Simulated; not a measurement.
# C₂H₆O₂Si: single points with varied inputs

Aim: run C₂H₆O₂Si under a spread of inputs, and see what each costs and gives.

Method: the settings change from run to run; program: unnamed code, Gaussian basis.

## (1) The geometry

The geometry comes from an earlier relaxation with PBE0-D4 in a triple-zeta def2 set; it is a stationary point, not always the lowest conformer.

SMILES `C=C[SiH](O)O`, 11 atoms, charge 0, spin multiplicity 1.

Atoms are counted from 1 here; the program's logs count them from 0.

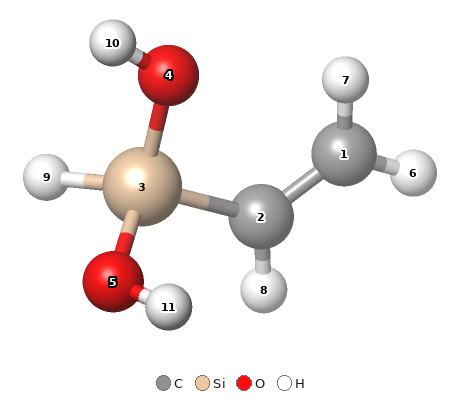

The structure; carbon grey, silicon light orange, oxygen red, hydrogen white; atoms are numbered from 1 in the order of the file.

## (2) SVWN5/def2-mTZVP

Set apart from the defaults: multiplicity 3, a grid of angular degree 23, the search for lower states set to off.

in.yaml

```yaml
crystal:
  periodic: [false, false, false]
  atoms:
    - {symbol: C, position_ang: [0.133791, 0.759617, 1.714451]}
    - {symbol: C, position_ang: [-0.503767, -0.137336, 0.965768]}
    - {symbol: Si, position_ang: [0.063030, -0.640109, -0.721531]}
    - {symbol: O, position_ang: [1.383101, 0.294139, -1.021819]}
    - {symbol: O, position_ang: [-1.126134, -0.452161, -1.842425]}
    - {symbol: H, position_ang: [-0.220795, 1.047371, 2.700613]}
    - {symbol: H, position_ang: [1.041442, 1.242183, 1.364953]}
    - {symbol: H, position_ang: [-1.408678, -0.593647, 1.365696]}
    - {symbol: H, position_ang: [0.398715, -2.080089, -0.827675]}
    - {symbol: H, position_ang: [1.880471, 0.108551, -1.818954]}
    - {symbol: H, position_ang: [-1.575874, 0.394582, -1.858478]}
basis:
  gaussian: {orbitals: def2-mTZVP, final_grid: {core_spheres: 8, valence_spheres: 7, degree: 23}}
magnetization: {spin_polarized: true, initial_magnetization: 2}
hamiltonian: {xc: {name: SVWN5}}
scf: {lower_state_search: off}
output: {forces: true}
```

The run is started by

```sh
$ dft run in.yaml --threads 4 --pin off --events-out ev --progress --plain --max-ram 10444MiB
```

The log of the run:

```text
Functional definition: SVWN5
  name "SVWN5"
  cite "Dirac, Proc. Camb. Phil. Soc. 26, 376 (1930) doi:10.1017/S0305004100016108"
  cite "Slater, Phys. Rev. 81, 385 (1951) doi:10.1103/PhysRev.81.385"
  cite "Vosko, Wilk & Nusair, Can. J. Phys. 58, 1200 (1980) doi:10.1139/p80-159"
  exchange = slater_x
  correlation = vwn5_c
these checks for a lower state are left out or cut short: stability, starts, cluster_reference, orbital_swaps, neighbouring_geometries, increment
1150 factors; their error is unknown
mean field evaluation 1: about -14033.1036 eV, gradient 8.0e1 eV
mean field evaluation 2: about -13831.0245 eV, gradient 1.7e2 eV
mean field evaluation 4: about -14043.4589 eV, gradient 5.7e1 eV
mean field evaluation 8: about -14062.2991 eV, gradient 1.5e0 eV
mean field evaluation 16: about -14062.2729 eV, gradient 1.2e-2 eV
mean field -14062.27288092 eV, -516.7789966228 hartree, gradient 5.3e-6 eV, S^2 2.003538; 0 other end points of the search recorded, 0 dependent functions left out
the calculation of the forces begins
reference -14062.27292062 eV, -516.7789980819 hartree; 25, 23 occupied and 101, 103 virtual orbitals, 1150 factors
Total energy: -14062.27292062 eV, -516.7789980819 hartree
Atom 0 at     0.133791     0.759617     1.714451 Å, force     3.918399     5.626930     4.899871 eV/Å
Atom 1 at    -0.503767    -0.137336     0.965768 Å, force    -3.493583    -5.534995    -5.544833 eV/Å
Atom 2 at     0.063030    -0.640109    -0.721531 Å, force    -0.509801    -0.061794     0.761730 eV/Å
Atom 3 at     1.383101     0.294139    -1.021819 Å, force    -0.224709     0.362667     0.826248 eV/Å
Atom 4 at    -1.126134    -0.452161    -1.842425 Å, force     0.201658    -0.874447    -0.346432 eV/Å
Atom 5 at    -0.220795     1.047371     2.700613 Å, force     0.050489     0.131676     0.280009 eV/Å
Atom 6 at     1.041442     1.242183     1.364953 Å, force     0.246017     0.219996    -0.019769 eV/Å
Atom 7 at    -1.408678    -0.593647     1.365696 Å, force    -0.262154    -0.253328    -0.067257 eV/Å
Atom 8 at     0.398715    -2.080089    -0.827675 Å, force     0.038893    -0.257714    -0.128933 eV/Å
Atom 9 at     1.880471     0.108551    -1.818954 Å, force     0.466874    -0.153025    -0.701965 eV/Å
Atom 10 at    -1.575874     0.394582    -1.858478 Å, force    -0.432083     0.794034     0.041331 eV/Å
Dipole moment:    -0.015763     0.166374    -0.018804 e Å
Checks for a lower state left out: stability, starts, cluster_reference, orbital_swaps, neighbouring_geometries, increment
```

Run time: 0.7 s. Hardware: 4 threads of Arm Neoverse V2, shared host.

Largest force 8.578 eV/Å, dipole 0.81 D, ⟨S²⟩ 2.004.

## (3) CAM-B3LYP/aug-cc-pVDZ

Set apart from the defaults: D3(BJ) dispersion, relativity set to none.

Edit in.yaml of step 2 so:

```diff
@@ -15,6 +15,3 @@
 basis:
-  gaussian: {orbitals: def2-mTZVP, final_grid: {core_spheres: 8, valence_spheres: 7, degree: 23}}
-magnetization: {spin_polarized: true, initial_magnetization: 2}
-hamiltonian: {xc: {name: SVWN5}}
-scf: {lower_state_search: off}
-output: {forces: true}
+  gaussian: {orbitals: aug-cc-pVDZ}
+hamiltonian: {xc: {name: CAM-B3LYP}, dispersion: d3bj, pseudopotentials: {relativity: none}}
```

Same command.

The log of the run:

```text
Functional definition: CAM-B3LYP
  name "CAM-B3LYP"
  cite "Yanai, Tew & Handy, Chem. Phys. Lett. 393, 51 (2004) doi:10.1016/j.cplett.2004.06.011"
  cite "Iikura, Tsuneda, Yanai & Hirao, J. Chem. Phys. 115, 3540 (2001) doi:10.1063/1.1383587"
  cite "Becke, Phys. Rev. A 38, 3098 (1988) doi:10.1103/PhysRevA.38.3098"
  cite "Lee, Yang & Parr, Phys. Rev. B 37, 785 (1988) doi:10.1103/PhysRevB.37.785"
  cite "Vosko, Wilk & Nusair, Can. J. Phys. 58, 1200 (1980) doi:10.1139/p80-159"
  parameter alpha = 0.19
  parameter beta = 0.46
  parameter omega = 0.33/bohr
  parameter ac = 0.81
  # Exact exchange under (alpha + beta erf(omega r))/r, Becke's under what is left of 1/r.
  exchange = (1 - alpha - beta)*b88_x + beta*b88_x_sr(omega) + alpha*exact_x + beta*exact_x_lr(omega)
  correlation = (1 - ac)*vwn5_c + ac*lyp_c
1525 factors; their error is unknown
754 factors; integrals over basis functions are off by at most 1.3e-5 eV
mean field evaluation 1: about -14132.4295 eV, gradient 7.7e1 eV
mean field evaluation 2: about -14128.3434 eV, gradient 9.2e1 eV
mean field evaluation 4: about -14143.6092 eV, gradient 2.7e0 eV
mean field evaluation 8: about -14143.6263 eV, gradient 3.9e-2 eV
mean field evaluation 16: about -14143.6576 eV, gradient 4.5e-5 eV
mean field -14143.65757636 eV, -519.7698290157 hartree, gradient 4.5e-5 eV, S^2 0.000000; 0 other end points of the search recorded, 0 dependent functions left out
reference -14143.65775630 eV, -519.7698356283 hartree; 24, 24 occupied and 149, 149 virtual orbitals, 1525 factors
Total energy: -14143.83514004 eV, -519.7763543606 hartree
```

Wall time 2.5 s (4 threads of Arm Neoverse V2, shared host); peak memory 0.44 GiB.

## (4) r2SCANh/cc-pVTZ

Set apart from the defaults: D3(BJ) dispersion, the search for lower states set to off.

Edit in.yaml of step 3 so:

```diff
@@ -15,3 +15,5 @@
 basis:
-  gaussian: {orbitals: aug-cc-pVDZ}
-hamiltonian: {xc: {name: CAM-B3LYP}, dispersion: d3bj, pseudopotentials: {relativity: none}}
+  gaussian: {orbitals: cc-pVTZ}
+hamiltonian: {xc: {name: r2SCANh}, dispersion: d3bj}
+scf: {lower_state_search: off}
+output: {forces: true}
```

The command is unchanged.

The log of the run:

```text
Warning: the engine holds no damping parameters fitted to this dispersion correction and functional, so the run takes those fitted to r2scanh beside the three-body term, which d3bj leaves out (hamiltonian.dispersion, under Limitations)
Functional definition: r2SCANh
  name "r2SCANh"
  cite "Bursch, Neugebauer, Ehlert & Grimme, J. Chem. Phys. 156, 134105 (2022) doi:10.1063/5.0086040"
  cite "Furness, Kaplan, Ning, Perdew & Sun, J. Phys. Chem. Lett. 11, 8208 (2020) doi:10.1021/acs.jpclett.0c02405"
  cite "Furness, Kaplan, Ning, Perdew & Sun, J. Phys. Chem. Lett. 11, 9248 (2020) doi:10.1021/acs.jpclett.0c03077"
  parent r2scan
  parameter a = 0.1
  parameter k0 = 0.174
  parameter k1 = 0.065
  parameter a1 = 4.9479
  exchange = (1 - a)*r2scan_x(k0 = k0, k1 = k1, a1 = a1) + a*exact_x
  correlation = r2scan_c
these checks for a lower state are left out or cut short: stability, starts, cluster_reference, orbital_swaps, neighbouring_geometries, increment
1297 factors; their error is unknown
mean field evaluation 1: about -14131.8490 eV, gradient 8.3e1 eV
mean field evaluation 2: about -14118.7909 eV, gradient 1.2e2 eV
mean field evaluation 4: about -14143.9689 eV, gradient 5.2e0 eV
mean field evaluation 8: about -14144.0344 eV, gradient 1.7e-1 eV
mean field evaluation 16: about -14144.0185 eV, gradient 3.4e-3 eV
mean field -14144.01853276 eV, -519.7830939190 hartree, gradient 9.9e-6 eV, S^2 0.000000; 0 other end points of the search recorded, 0 dependent functions left out
the calculation of the forces begins
reference -14144.01854381 eV, -519.7830943250 hartree; 24, 24 occupied and 214, 214 virtual orbitals, 1297 factors
Total energy: -14144.08430089 eV, -519.7855108530 hartree
Atom 0 at     0.133791     0.759617     1.714451 Å, force     0.034873     0.051818     0.047226 eV/Å
Atom 1 at    -0.503767    -0.137336     0.965768 Å, force    -0.061235    -0.023015     0.059725 eV/Å
Atom 2 at     0.063030    -0.640109    -0.721531 Å, force     0.018214    -0.117228     0.065499 eV/Å
Atom 3 at     1.383101     0.294139    -1.021819 Å, force     0.160067     0.078204    -0.087649 eV/Å
Atom 4 at    -1.126134    -0.452161    -1.842425 Å, force    -0.156331     0.090699    -0.110124 eV/Å
Atom 5 at    -0.220795     1.047371     2.700613 Å, force     0.027955    -0.015273    -0.073567 eV/Å
Atom 6 at     1.041442     1.242183     1.364953 Å, force    -0.072867    -0.044858     0.022426 eV/Å
Atom 7 at    -1.408678    -0.593647     1.365696 Å, force     0.062323     0.038637    -0.015684 eV/Å
Atom 8 at     0.398715    -2.080089    -0.827675 Å, force    -0.011970     0.005462     0.005365 eV/Å
Atom 9 at     1.880471     0.108551    -1.818954 Å, force    -0.050233     0.016928     0.078910 eV/Å
Atom 10 at    -1.575874     0.394582    -1.858478 Å, force     0.049203    -0.081373     0.007872 eV/Å
Dipole moment:     0.002366     0.209886    -0.020853 e Å
Checks for a lower state left out: stability, starts, cluster_reference, orbital_swaps, neighbouring_geometries, increment
```

Wall time 3.9 s (4 threads of Arm Neoverse V2, shared host); peak memory 0.61 GiB.

Largest force 0.212 eV/Å, dipole 1.01 D.

## (5) PBE-QIDH/def2-SVP

Set apart from the defaults: atoms shaken by 0.03 Å.

in.yaml

```yaml
crystal:
  periodic: [false, false, false]
  atoms:
    - {symbol: C, position_ang: [0.105105, 0.794911, 1.730764]}
    - {symbol: C, position_ang: [-0.492978, -0.159425, 0.976457]}
    - {symbol: Si, position_ang: [0.070732, -0.656348, -0.684076]}
    - {symbol: O, position_ang: [1.358228, 0.344029, -1.007305]}
    - {symbol: O, position_ang: [-1.112460, -0.495675, -1.854857]}
    - {symbol: H, position_ang: [-0.195117, 1.012021, 2.685554]}
    - {symbol: H, position_ang: [1.045660, 1.240438, 1.387798]}
    - {symbol: H, position_ang: [-1.424004, -0.636751, 1.401236]}
    - {symbol: H, position_ang: [0.386283, -2.050834, -0.816097]}
    - {symbol: H, position_ang: [1.968047, 0.031053, -1.759989]}
    - {symbol: H, position_ang: [-1.544022, 0.407385, -1.891505]}
basis:
  gaussian: {orbitals: def2-SVP}
hamiltonian: {xc: {name: PBE-QIDH}}
```

Launched as before.

The log of the run:

```text
Functional definition: PBE-QIDH
  name "PBE-QIDH"
  cite "Brémond, Sancho-García, Pérez-Jiménez & Adamo, J. Chem. Phys. 141, 031101 (2014) doi:10.1063/1.4890314"
  cite "Perdew, Burke & Ernzerhof, Phys. Rev. Lett. 77, 3865 (1996) doi:10.1103/PhysRevLett.77.3865"
  parameter a = 3^(-1/3)
  parameter c = 1/3
  exchange = (1 - a)*pbe_x + a*exact_x
  correlation = (1 - c)*pbe_c + c*(mp2_os + mp2_ss)
1023 factors; integrals over basis functions are off by at most 1.2e-3 eV
mean field evaluation 1: about -14109.7459 eV, gradient 5.1e1 eV
mean field evaluation 2: about -14109.7472 eV, gradient 5.1e1 eV
mean field evaluation 4: about -14114.8122 eV, gradient 3.5e0 eV
mean field evaluation 8: about -14114.8413 eV, gradient 1.0e-1 eV
mean field evaluation 16: about -14114.8413 eV, gradient 3.8e-5 eV
mean field -14114.84134809 eV, -518.7108521591 hartree, gradient 2.5e-6 eV, S^2 0.000000; 0 other end points of the search recorded, 0 dependent functions left out
9 core orbitals not correlated: weight in the atoms' cores, before any rotation towards them, 1.000 or more for the frozen orbitals, at most 0.000 for the correlated occupied ones
reference -14114.84135893 eV, -518.7108525575 hartree; 15, 15 occupied and 80, 80 virtual orbitals, 1023 factors
second order -22.73798081 eV of doubles, -0.00000000 eV of singles
Total energy: -14122.42068587 eV, -518.9893876850 hartree
```

Wall time 1.4 s (4 threads of Arm Neoverse V2, shared host).

## (6) r2SCAN0/x2c-TZVPPall

Options: atoms shaken by 0.03 Å, a grid of angular degree 11.

in.yaml

```yaml
crystal:
  periodic: [false, false, false]
  atoms:
    - {symbol: C, position_ang: [0.166992, 0.742704, 1.656425]}
    - {symbol: C, position_ang: [-0.480620, -0.133351, 0.938054]}
    - {symbol: Si, position_ang: [0.044037, -0.654951, -0.693855]}
    - {symbol: O, position_ang: [1.361168, 0.275237, -1.040900]}
    - {symbol: O, position_ang: [-1.151102, -0.421552, -1.870011]}
    - {symbol: H, position_ang: [-0.275798, 1.047119, 2.750272]}
    - {symbol: H, position_ang: [1.054981, 1.268584, 1.373415]}
    - {symbol: H, position_ang: [-1.361575, -0.594600, 1.326319]}
    - {symbol: H, position_ang: [0.403012, -2.087523, -0.852469]}
    - {symbol: H, position_ang: [1.888913, 0.057780, -1.831360]}
    - {symbol: H, position_ang: [-1.536867, 0.412773, -1.813668]}
basis:
  gaussian: {orbitals: x2c-TZVPPall, final_grid: {core_spheres: 5, valence_spheres: 4, degree: 11}}
hamiltonian: {xc: {name: r2SCAN0}}
output: {forces: true}
```

The command is unchanged.

The log of the run:

```text
Functional definition: r2SCAN0
  name "r2SCAN0"
  cite "Bursch, Neugebauer, Ehlert & Grimme, J. Chem. Phys. 156, 134105 (2022) doi:10.1063/5.0086040"
  cite "Furness, Kaplan, Ning, Perdew & Sun, J. Phys. Chem. Lett. 11, 8208 (2020) doi:10.1021/acs.jpclett.0c02405"
  cite "Furness, Kaplan, Ning, Perdew & Sun, J. Phys. Chem. Lett. 11, 9248 (2020) doi:10.1021/acs.jpclett.0c03077"
  parent r2scan
  parameter a = 0.25
  parameter k0 = 0.174
  parameter k1 = 0.065
  parameter a1 = 4.9479
  exchange = (1 - a)*r2scan_x(k0 = k0, k1 = k1, a1 = a1) + a*exact_x
  correlation = r2scan_c
1318 factors; their error is unknown
mean field evaluation 1: about -14152.6171 eV, gradient 7.8e1 eV
mean field evaluation 2: about -14145.9389 eV, gradient 9.8e1 eV
mean field evaluation 4: about -14163.4275 eV, gradient 3.7e0 eV
mean field evaluation 8: about -14163.5208 eV, gradient 1.4e0 eV
mean field evaluation 16: about -14163.5233 eV, gradient 1.9e-3 eV
mean field -14163.52332421 eV, -520.4998817838 hartree, gradient 1.8e-5 eV, S^2 0.000000; 0 other end points of the search recorded, 0 dependent functions left out
the calculation of the forces begins
reference -14163.52333215 eV, -520.4998820754 hartree; 24, 24 occupied and 226, 226 virtual orbitals, 1318 factors
Total energy: -14163.52333215 eV, -520.4998820754 hartree
Relativity: scalar
Atom 0 at     0.166992     0.742704     1.656425 Å, force    -1.390006     1.563005     3.953470 eV/Å
Atom 1 at    -0.480620    -0.133351     0.938054 Å, force    -0.213662    -0.468876    -0.224447 eV/Å
Atom 2 at     0.044037    -0.654951    -0.693855 Å, force     0.118821    -0.141455    -2.640348 eV/Å
Atom 3 at     1.361168     0.275237    -1.040900 Å, force     0.533637    -0.433149    -0.704793 eV/Å
Atom 4 at    -1.151102    -0.421552    -1.870011 Å, force     1.732021    -1.944776     1.206195 eV/Å
Atom 5 at    -0.275798     1.047119     2.750272 Å, force     1.279598    -0.726453    -2.829483 eV/Å
Atom 6 at     1.054981     1.268584     1.373415 Å, force     0.306301    -0.015336    -0.237185 eV/Å
Atom 7 at    -1.361575    -0.594600     1.326319 Å, force    -0.487633    -0.105936     0.367858 eV/Å
Atom 8 at     0.403012    -2.087523    -0.852469 Å, force    -0.201682     0.217040     0.151231 eV/Å
Atom 9 at     1.888913     0.057780    -1.831360 Å, force    -0.773636     0.283544     0.939546 eV/Å
Atom 10 at    -1.536867     0.412773    -1.813668 Å, force    -0.903759     1.772392     0.017958 eV/Å
Dipole moment:     0.048969     0.172509     0.116879 e Å
```

Wall time 3.8 s (4 threads of Arm Neoverse V2, shared host); peak memory 0.69 GiB.

Largest force 4.473 eV/Å, dipole 1.03 D.

## (7) B2PLYP/pcseg-2

Set apart from the defaults: the search for lower states set to off.

in.yaml

```yaml
crystal:
  periodic: [false, false, false]
  atoms:
    - {symbol: C, position_ang: [0.133791, 0.759617, 1.714451]}
    - {symbol: C, position_ang: [-0.503767, -0.137336, 0.965768]}
    - {symbol: Si, position_ang: [0.063030, -0.640109, -0.721531]}
    - {symbol: O, position_ang: [1.383101, 0.294139, -1.021819]}
    - {symbol: O, position_ang: [-1.126134, -0.452161, -1.842425]}
    - {symbol: H, position_ang: [-0.220795, 1.047371, 2.700613]}
    - {symbol: H, position_ang: [1.041442, 1.242183, 1.364953]}
    - {symbol: H, position_ang: [-1.408678, -0.593647, 1.365696]}
    - {symbol: H, position_ang: [0.398715, -2.080089, -0.827675]}
    - {symbol: H, position_ang: [1.880471, 0.108551, -1.818954]}
    - {symbol: H, position_ang: [-1.575874, 0.394582, -1.858478]}
basis:
  gaussian: {orbitals: pcseg-2}
hamiltonian: {xc: {name: B2PLYP}}
scf: {lower_state_search: off}
output: {forces: true}
```

Same command.

The log of the run:

```text
Functional definition: B2PLYP
  name "B2PLYP"
  cite "Grimme, J. Chem. Phys. 124, 034108 (2006) doi:10.1063/1.2148954"
  cite "Becke, Phys. Rev. A 38, 3098 (1988) doi:10.1103/PhysRevA.38.3098"
  cite "Lee, Yang & Parr, Phys. Rev. B 37, 785 (1988) doi:10.1103/PhysRevB.37.785"
  parameter a = 0.53
  parameter c = 0.27
  exchange = (1 - a)*b88_x + a*exact_x
  correlation = (1 - c)*lyp_c + c*(mp2_os + mp2_ss)
these checks for a lower state are left out or cut short: starts, cluster_reference, orbital_swaps, neighbouring_geometries, increment
1409 factors; integrals over basis functions are off by at most 1.1e-3 eV
mean field evaluation 1: about -14123.6755 eV, gradient 7.1e1 eV
mean field evaluation 2: about -14123.8204 eV, gradient 7.1e1 eV
mean field evaluation 4: about -14132.6528 eV, gradient 6.3e0 eV
mean field evaluation 8: about -14132.7467 eV, gradient 3.8e-1 eV
mean field evaluation 16: about -14132.7470 eV, gradient 2.3e-4 eV
mean field -14132.74695679 eV, -519.3688711420 hartree, gradient 4.7e-6 eV, S^2 0.000000; 0 other end points of the search recorded, 0 dependent functions left out
9 core orbitals not correlated: weight in the atoms' cores, before any rotation towards them, 1.000 or more for the frozen orbitals, at most 0.000 for the correlated occupied ones
reference -14132.74714447 eV, -519.3688780391 hartree; 15, 15 occupied and 214, 214 virtual orbitals, 1409 factors
second order -29.89752983 eV of doubles, -0.00000000 eV of singles
the calculation of the forces begins
Total energy: -14140.81947752 eV, -519.6655308073 hartree
Atom 0 at     0.133791     0.759617     1.714451 Å, force     0.185280     0.270220     0.251809 eV/Å
Atom 1 at    -0.503767    -0.137336     0.965768 Å, force    -0.228214    -0.211747    -0.083637 eV/Å
Atom 2 at     0.063030    -0.640109    -0.721531 Å, force     0.027166    -0.298285     0.076356 eV/Å
Atom 3 at     1.383101     0.294139    -1.021819 Å, force     0.088876     0.018216    -0.097741 eV/Å
Atom 4 at    -1.126134    -0.452161    -1.842425 Å, force    -0.086033     0.096122    -0.054941 eV/Å
Atom 5 at    -0.220795     1.047371     2.700613 Å, force     0.054259    -0.035984    -0.138415 eV/Å
Atom 6 at     1.041442     1.242183     1.364953 Å, force    -0.131696    -0.064177     0.062735 eV/Å
Atom 7 at    -1.408678    -0.593647     1.365696 Å, force     0.116010     0.066825    -0.038566 eV/Å
Atom 8 at     0.398715    -2.080089    -0.827675 Å, force    -0.031209     0.178340     0.011363 eV/Å
Atom 9 at     1.880471     0.108551    -1.818954 Å, force     0.002812     0.034888     0.040933 eV/Å
Atom 10 at    -1.575874     0.394582    -1.858478 Å, force     0.002749    -0.054418    -0.029895 eV/Å
Dipole moment:     0.009888     0.192096    -0.003397 e Å
Checks for a lower state left out: starts, cluster_reference, orbital_swaps, neighbouring_geometries, increment
```

Wall time 12 s (4 threads of Arm Neoverse V2, shared host); peak memory 0.76 GiB.

Largest force 0.413 eV/Å, dipole 0.92 D.

(Part 1 of 2 ends here.)
